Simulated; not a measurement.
EuZn2Si2, space group I4/mmm: site moment.

Method: PBEsol with U = 6 eV on Eu f; plane-wave spin-polarised DFT, collinear, default PAW files, self-consistent single point. Settings: cutoff 420 eV, 14×14×7 k-mesh, Fermi-Dirac occupations, smearing width 0.1 eV, search for lower states off, initial order antiferro q=(0,0,1/2) +-, supercell matrix ([1, 0, 0], [0, 1, 0], [0, 0, 2]), start orbitals atoms, PAW set soft 2, starting moments 7 -7 0 0 0 0 0 0 0 0 μB. The program's warnings: filled band counts differ across k points. Functional: PBEsol with U = 6 eV on Eu f. The state is antiferromagnetic and need not be the lowest. The cell is a computed entry of a database, at its computed volume; whether it is the phase that this substance takes at low temperature was not checked, so the results belong to this structure alone. The program's own search for lower states was off in the run that this rests on. The 4f shell is half filled, so it carries no orbital moment to first order.

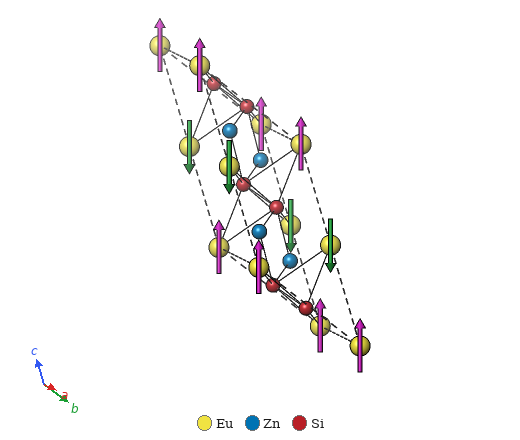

Site moment as arrows, the longest 6.90 μB. Up and down stand for the sign. Arrows give size and sign along the axis of quantisation, drawn up and down the page. The two directions have two colours. Bonds to atoms that aren't drawn are left out. Some periodic images of atoms are drawn too.

**Question.** Describe the result.

Of the site moment by atom, the largest in size is 6.90 μB, on Eu1. By Hund's rule a half-filled 4f shell holds seven parallel spins, so Eu carries about 7 μB. Opposed moments of equal size cancel, so the cell has no net moment. Symmetry leaves 3 kinds of site among the 10 atoms, and equivalent atoms carry values of equal size.

Site moment by atom:

```csv
atom,site moment (μB)
Eu1,6.90
Eu2,-6.90
Zn3,0.00
Zn4,0.00
Zn5,0.00
Zn6,0.00
Si7,0.00
Si8,0.00
Si9,0.00
Si10,0.00
```

Run time: 1.7 min on 4 threads of Arm Neoverse V1, shared host (SCF, PBEsol+U, spin-polarised, EuZn2Si2, 10 atoms, k-mesh 14×14×7, cutoff 420 eV).

[Logs and program files are shortened in this print: banners, set-up blocks, solver, clock and traceback lines can be left out without a mark of their own.]

[Logs are printed without paths, hosts, clocks, repeated set-up lines and the standing remarks that a program may print on its own settings, such as how far it seeks lower states.]

[Hosts, paths, dates, database ids (printed as entryN), source tags and the programs' standing remarks are cut or masked in the printed files.]

[Where a cell is said to come from a database of computed structures, the database is the Materials Project.]
